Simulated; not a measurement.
## STM study: YPd3(110) (Pm-3m bulk, 7 atomic planes (those closer than 0.6 Å count as one), 9 Å, YPd-terminated, slab composition Y2Pd5)

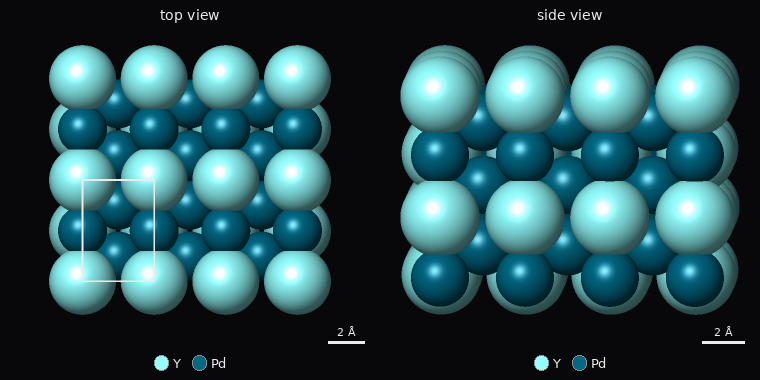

The relaxed structure from above and from the side.

Computed with an electronic-structure code, DFT PBE, scalar-relativistic, plane waves, PAW. Cutoff 420 eV, 15 × 10 k-points, Gaussian smearing 0.1 eV, dipole correction. The slab is a cut without reconstruction beyond its cell, at the source's lattice constants, with its lower half held fixed and the rest relaxed. No spin polarisation. The run couldn't confirm all of its levels under its output density. The run warns that the functional's potential is rough in the thin density of the vacuum, where the tip is; weak contrasts and barriers may feel it.

The STM signal is simulated in the Tersoff–Hamann approximation. Bias windows are sharp sums over the levels of the k mesh.

```cif
data_structure
_symmetry_space_group_name_H-M 'P 1'
_symmetry_Int_Tables_number 1
_cell_length_a 4.0680
_cell_length_b 5.7530
_cell_length_c 28.6295
_cell_angle_alpha 90.000
_cell_angle_beta 90.000
_cell_angle_gamma 90.000
_cell_volume 670.03
loop_
_atom_site_label
_atom_site_type_symbol
_atom_site_fract_x
_atom_site_fract_y
_atom_site_fract_z
_atom_site_occupancy
Y1 Y 0.00000 0.50000 0.34929 1
Pd1 Pd 0.00000 0.00000 0.34929 1
Pd2 Pd 0.50000 0.75000 0.39953 1
Pd3 Pd 0.50000 0.25000 0.39953 1
Y2 Y 0.00000 0.00000 0.44976 1
Pd4 Pd 0.00000 0.50000 0.44976 1
Pd5 Pd 0.50000 0.24898 0.50237 1
Pd6 Pd 0.50000 0.75102 0.50237 1
Y3 Y 0.00000 0.50000 0.55276 1
Pd7 Pd 0.00000 0.00000 0.55455 1
Pd8 Pd 0.50000 0.75166 0.60753 1
Pd9 Pd 0.50000 0.24834 0.60753 1
Y4 Y 0.00000 0.00000 0.65322 1
Pd10 Pd 0.00000 0.50000 0.65294 1
```

The last single point, restarted from the relaxation's density, took 11 min on 2 threads of Intel(R) Xeon(R) Processor @ 2.50GHz (Skylake/Cascade Lake), on a shared host, peak memory 3 GiB.

## 1. One image

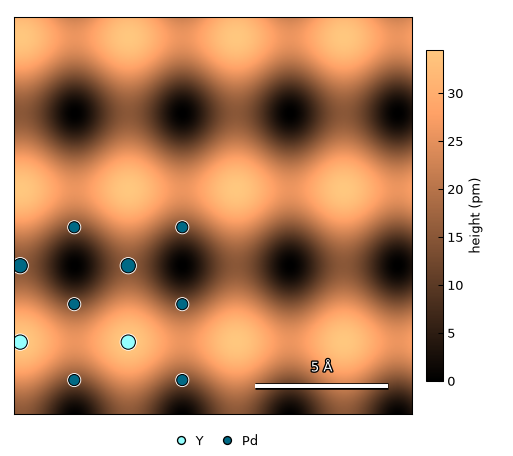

Constant-current image at a set point of 5.7 × 10⁻⁴ e/Å³ of this surface, sample bias +1.50 V. The atoms seen from above are drawn over one corner (deeper ones smaller).

Q: Which atoms or sites appear bright, which dark, and how strong is the contrast?

A: The brightest spots lie over the top Y atoms; the darkest points are over bridge points of the top Pd atoms. The corrugation is 34 pm at a mean tip height of 4.5 Å.

## 2. Approach curves

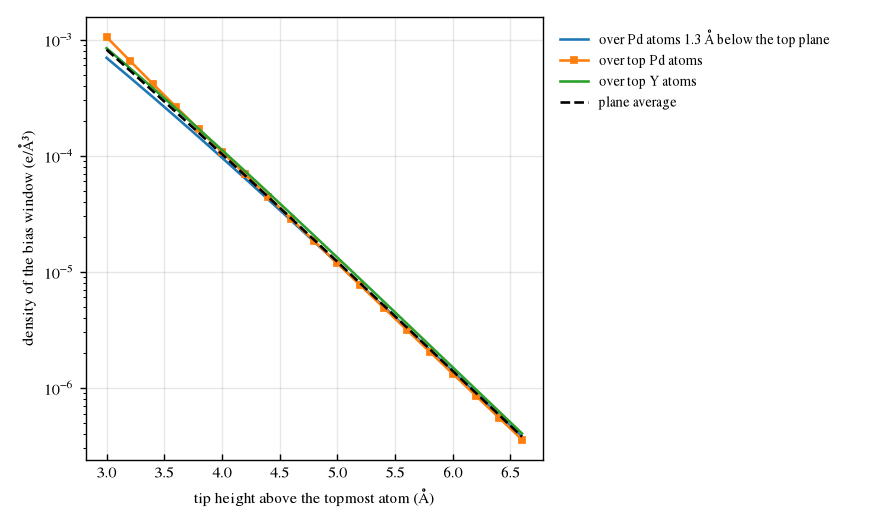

Approach curves over this surface at a sample bias of −2.00 V.

Q: Estimate the decay constant and the apparent barrier, and compare with the vacuum level, which the run puts 3.23 eV above zero bias.

A: Near 4 Å the plane average falls as exp(−2.11 z/Å), a factor of 8.2 per ångström, which gives an apparent barrier of 4.2 eV (0.952 eV Å² times the slope squared). The apparent barrier is above 3.23 eV. At 4 Å the 0.25 eV of states nearest the highest filled state carry 17 % of the density, so deeper states, or ones away from the zone centre, set the barrier.

## 3. States by depth

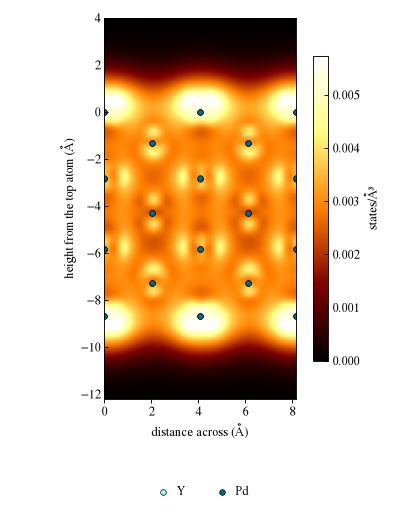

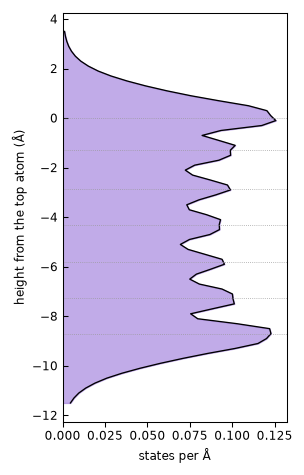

Density of all states between −0.25 and 0.00 eV (zero: the Fermi level) of this surface: side view, averaged along the second cell vector, and the full density summed over planes, the part near the nuclei included (dotted lines mark the atomic planes).

The first picture shows the smooth PAW orbitals' density alone, which lacks about 13 % of these states' charge, near the nuclei; the shares below count all of it.

Q: How is this energy window spread over the atomic planes?

A: The window holds 1.1 states per cell. Shares by plane (space cut midway between planes), top to bottom: YPd 20 %, Pd (2 atoms) 12 %, YPd 12 %, Pd (2 atoms) 12 %, YPd 11 %, Pd (2 atoms) 12 %, YPd 21 %; the outer planes' shares include the vacuum, and density in a gap between layers is shared out between the planes on either side. The outer planes of both faces hold more than their share.
